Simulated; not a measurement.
## Run report: Pt, single-point calculation

Pt (4 atoms in the cell), computed with DFT LDA, scalar-relativistic, plane waves, PAW, PAW set soft_1, no spin polarisation.

The structure derives from a Materials Project entry. Figures and captions count atoms from 1; the log counts them from 0 in places.

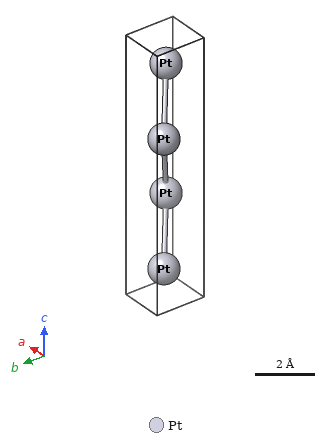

The structure (ball-and-stick view of the cell of the calculation, seen at an oblique angle).

## Summary

| quantity | value |
| --- | --- |
| outcome | converged |
| space group (tolerance 0.01 Å) | P2₁/m (11) |
| electrons treated | 72 |
| free energy | −48984.8488 eV |
| Fermi energy | 23.482 eV |
| gap on the k-point mesh | none (metallic) |
| pressure | 1.37 GPa |
| largest force (length of the vector) | 0.267 eV/Å |
| hardware | 4 threads of Arm Neoverse V1, 24 GiB of memory available, shared host |
| wall time | 26 s (CPU time 1.7 min) |
| peak memory | 1.2 GiB |

## Remarks

Warnings of the run: the PAW datasets were made with another functional. Spin–orbit coupling is left out, which matters for Pt.

## The input
```yaml
crystal:
  lattice:
    - [2.708294587, 0.0, 0.0]
    - [-1.3541472935, 2.3454519133, 0.0]
    - [0.0, 0.0, 9.3530207388]
  atoms:
    - { symbol: Pt, position: [0.6504366848, 0.3776744684, 0.375] }
    - { symbol: Pt, position: [0.6504366848, 0.3776744684, 0.875] }
    - { symbol: Pt, position: [0.3495633152, 0.6223255316, 0.125] }
    - { symbol: Pt, position: [0.3495633152, 0.6223255316, 0.625] }
basis:
  ecutwfc: 420
kpoints:
  mp_grid: { grid: [18, 18, 6] }
hamiltonian:
  xc: lda
  pseudopotentials: { kind: paw, paw: { folder: soft_1 } }
scf:
  occupations: { method: gaussian, width: 0.15 }
output:
  forces: true
  stress: true
  eigenvalues: true
  write_density: true
  write_potential: true
  elf: true
  volumetric_format: npy
```

Launched with:
```bash
dft run input.yaml --threads 4 --pin off --max-ram 8192MiB --backend cpu --events-out ev --progress --plain --runs-dir out
```

## Log
```
Warning: [file] the record states the generating functional pbe (its physics header spells it `PBE`), which answers neither for hamiltonian.xc's functional nor for the lda family's — results may be inconsistent (PPs are generated against a specific XC)
Engine: dft, aarch64-unknown-linux-gnu
Pseudopotentials: kind: paw
Pseudopotential: Pt, paw, valence charge 18, recommended cutoff 420 eV (normal), [file]
Functional definition: SPW92
  exchange = slater_x
  correlation = pw_c
Crystal: 4 atoms, lattice volume = 59.412 Å³
Basis set: ecut = 420 eV, 1201 PW (Γ)
Bands: 44, of which v1, the nominal top of the filled ones, is band 36 counted from 1 (35 counted from 0)
Symmetry: 8 space group operations
Space group: P21/m (ITA 11), of the structure as read, at distance tolerance 3.9e-5 Å
k-points: 656 of 1944
Non-local potential: Pt, projectors of the file, l = 0: 3, l = 1: 2, l = 2: 2, l = 3: 1
PAW form: soft (Blöchl's): semilocal exchange-correlation on the pseudo side does not see the compensation charge
PAW frozen core: Pt, regenerated for the run's functional, and the local potential with it (the file was generated under x = pbe(κ = 0.804, μ = 0.2195149727645171), c = pbe(β = 0.06672455060314922))
PAW one-centre angular grid: Pt, 590 points (default); XC on 64 Gauss nodes
Initial density: superposition of atomic densities (chi_scale 0.1, normalization cell)
Initial wavefunctions: pseudopotential atomic-orbital guess
Functional: x = slater, c = lda
SCF iter   1: F=—  HF=-48986.529484 eV  |F-HF|=—  |Δ(HF+E_count)|=         —  Δρ=9.49e-2  dr2=4.80e0  ethr=3.10e-3  ⟨swp⟩=5.7  Hψ=95281  notcnv=0  defer=30
preconditioner: auto → Kerker (q_TF=auto, 2.817 Å⁻¹)  [metal: Δε(μ)=0.003 eV  Ē_g=9.499 eV  σ=0.150 eV  W_gap=0.01  n_scr=26 (ndim 8)  ℏωp=30.5 eV  f_vac=0.000  D(μ)=4.93/eV (n_scr^D=64)]
SCF iter   2: F=—  HF=-48985.264125 eV  |F-HF|=—  |Δ(HF+E_count)|=    1.27e0  Δρ=4.87e-2  dr2=1.24e0  ethr=3.10e-3  ⟨swp⟩=2.4  Hψ=48533  notcnv=0  defer=1415
SCF iter   3: F=—  HF=-48984.850170 eV  |F-HF|=—  |Δ(HF+E_count)|=   4.14e-1  Δρ=6.35e-3  dr2=1.17e-2  ethr=1.72e-3  ⟨swp⟩=2.0  Hψ=43886  notcnv=0  defer=1415
SCF iter   4: F=—  HF=-48984.848843 eV  |F-HF|=—  |Δ(HF+E_count)|=   1.33e-3  Δρ=8.86e-4  dr2=4.35e-4  ethr=1.63e-5  ⟨swp⟩=1.4  Hψ=40260  notcnv=0  defer=1398
SCF iter   5: F=—  HF=-48984.848787 eV  |F-HF|=—  |Δ(HF+E_count)|=   5.62e-5  Δρ=2.34e-4  dr2=2.12e-5  ethr=6.04e-7  ⟨swp⟩=2.0  Hψ=39209  notcnv=0  defer=1398
SCF iter   6: F=—  HF=-48984.848783 eV  |F-HF|=—  |Δ(HF+E_count)|=   4.32e-6  Δρ=3.58e-5  dr2=5.32e-7  ethr=2.94e-8  ⟨swp⟩=2.6  Hψ=46458  notcnv=0  defer=1398
SCF iter   7: F=-48984.848783 eV  HF=-48984.848783 eV  |F-HF|=6.96e-9  |Δ(HF+E_count)|=   5.54e-8  Δρ=5.88e-6  dr2=1.53e-8  ethr=1.39e-10  ⟨swp⟩=12.2  Hψ=178802  notcnv=0
SCF 1 converged in 7 iterations: F = -48984.848783 eV  dr2 = 1.53e-8
  greatest PAW one-centre occupation: 1.000 electrons in one spin orbital (limit 2), on the Pt atom at site 3 (counted from 0), in its partial waves of l = 0
```

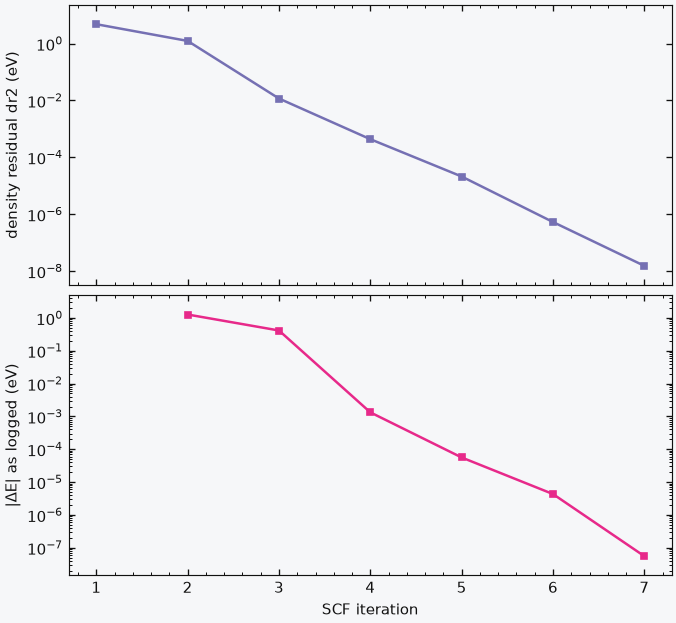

Convergence of the self-consistent field: density residual dr2 and size of the energy change against the SCF iteration. The residual falls at every step.

```
SCF converged after 7 iterations
Free energy (F): -48984.848783 eV
Harris-Foulkes:  -48984.848783 eV  (|F-HF|=6.96e-9)
Internal energy: -48984.786637 eV  (E = F + TS)
E sigma→0 (E₀):  -48984.817710 eV
Entropy (-TS):   -0.062146 eV (-15.536 meV/atom)
Fermi energy:    23.481916 eV
--- Per-component energies (eV) ---
  E_band       = -514.250379
  E_kinetic    = 2392.868408
  E_local      = -5667.897610  (includes V_loc(G=0)·N_el)
  E_nonlocal   = 844.676106
  E_hartree    = 2149.806883
  E_xc         = -926.209252
  E_vxc        = -1087.182398  (∫ρ·V_xc dr)
  E_paw        = -36827.991981  (= ΣΔE_a)
  E_vpaw       = -1296.327710  (= ΣTr[D̂ρ^β])
  E_aug_tail   = 0.004258  (compensation charges beyond the density's cutoff)
  E_ewald      = -10951.899083
  E_core_change = 1.855632  (= ΣΔE_core)
  E_smearing   = -0.062146  (= −TS)
  E_closure    = 0.000000  (closes the sum)
  Σ components = -48984.848783   (vs F -48984.848783, Δ=0.00e0)
--- Forces (eV/Å), atoms counted from 1 ---
  atom   1  Pt     0.26597114    -0.02405369     0.00000000
  atom   2  Pt     0.26597114    -0.02405369     0.00000000
  atom   3  Pt    -0.26597114     0.02405369    -0.00000000
  atom   4  Pt    -0.26597114     0.02405369    -0.00000000
  max |Σ_I F_I| component: 1.11e-16 eV/Å
--- Stress (GPa, compression-positive) ---
        0.684410      -1.539365       0.000000
       -1.539366      -0.636560       0.000000
        0.000000       0.000000       4.066840
  P = ⅓ Tr σ = 1.3716 GPa (13.716 kbar)
--- Band table (eV; the first three rows and the last of 656) ---
  k-point 0: bands = ["-75.2624", "-75.2472", "-75.2472", "-75.2319", "-29.4632", "-29.2449", "-29.2449", "-29.1721", "-29.1195", "-29.1195", "-29.0929", "-29.0796", "-29.0735", "-29.0735", "-29.0690", "-28.9933", "13.0355", "14.8828", "14.8828", "15.7959", "18.8279", "18.9786", "18.9786", "19.6277", "19.6437", "19.6437", "19.8328", "19.8339", "19.8339", "19.9575", "20.3307", "20.9903", "22.1590", "22.4126", "22.4126", "22.5032", "22.5564", "22.7330", "22.7330", "23.6322", "28.6782", "35.8441", "35.8441", "38.4612"]
  k-point 1: bands = ["-75.2618", "-75.2511", "-75.2432", "-75.2325", "-29.4557", "-29.2999", "-29.1966", "-29.1713", "-29.1175", "-29.1146", "-29.0940", "-29.0795", "-29.0744", "-29.0724", "-29.0692", "-29.0009", "13.1001", "14.4367", "15.2612", "15.7879", "18.8070", "18.8174", "19.3268", "19.6258", "19.6417", "19.6762", "19.7483", "19.8157", "19.9370", "19.9386", "20.3096", "21.0365", "22.0816", "22.1788", "22.2283", "22.5763", "22.6583", "22.7300", "22.7671", "23.5922", "29.0805", "34.4748", "36.8596", "38.3390"]
  k-point 2: bands = ["-75.2603", "-75.2548", "-75.2396", "-75.2340", "-29.4336", "-29.3527", "-29.1716", "-29.1694", "-29.1082", "-29.0971", "-29.0967", "-29.0793", "-29.0739", "-29.0714", "-29.0696", "-29.0225", "13.2900", "13.9883", "15.5268", "15.7566", "18.7529", "18.7905", "19.6256", "19.6548", "19.6849", "19.7345", "19.7715", "19.8819", "19.8979", "20.0512", "20.2495", "21.1151", "21.5828", "21.7665", "22.2876", "22.5458", "22.6279", "22.7411", "23.0346", "23.4742", "30.1024", "32.9600", "37.4519", "38.0941"]
  k-point 655: bands = ["-75.2189", "-75.2189", "-75.2131", "-75.2131", "-29.6301", "-29.6301", "-29.6050", "-29.6050", "-29.2192", "-29.2192", "-29.1803", "-29.1803", "-29.1665", "-29.1665", "-29.1139", "-29.1139", "16.3512", "16.3512", "16.4714", "16.4714", "17.5830", "17.5830", "17.9908", "17.9908", "20.5096", "20.5096", "21.2636", "21.2636", "21.6965", "21.6965", "22.7958", "22.7958", "23.7678", "23.7678", "24.0695", "24.0695", "25.6702", "25.6702", "26.1673", "26.1673", "31.3091", "31.3091", "31.3597", "31.3597"]
```

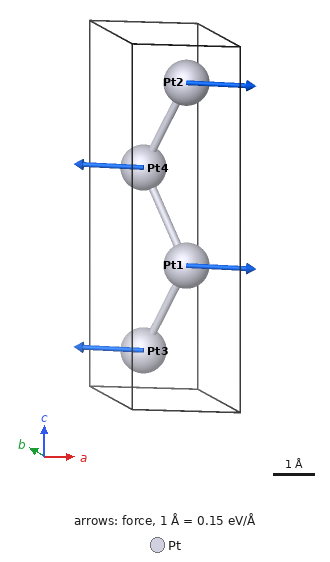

Forces on the atoms as blue arrows (ball-and-stick view of the cell of the calculation, seen slightly off an axis; atoms are numbered from 1 in the order of the input). The largest act on all 4 Pt atoms (0.27 eV/Å). The geometry is not a stationary point of this energy.

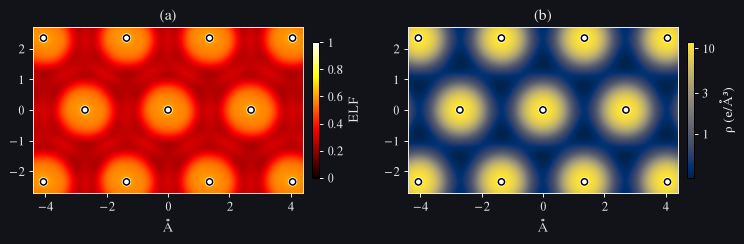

(a) electron localisation function; (b) valence pseudo-density on the (001) plane of the calculation cell. Circles mark the nuclei in the plane (Pt). Atoms in the plane: Pt. Pt–Pt (2.71 Å): ρ is about 0.42 e/Å³ halfway; the ELF is about 0.30 at the midpoint (no shared electron pair). Away from the nuclei the density in this plane falls to 0.3 e/Å³ at its lowest. The strong features right at Pt lie inside the PAW spheres (semicore, d or f shells) and say nothing about bonding. Core electrons are frozen (PAW), so the fields are smoothed inside the atomic spheres.
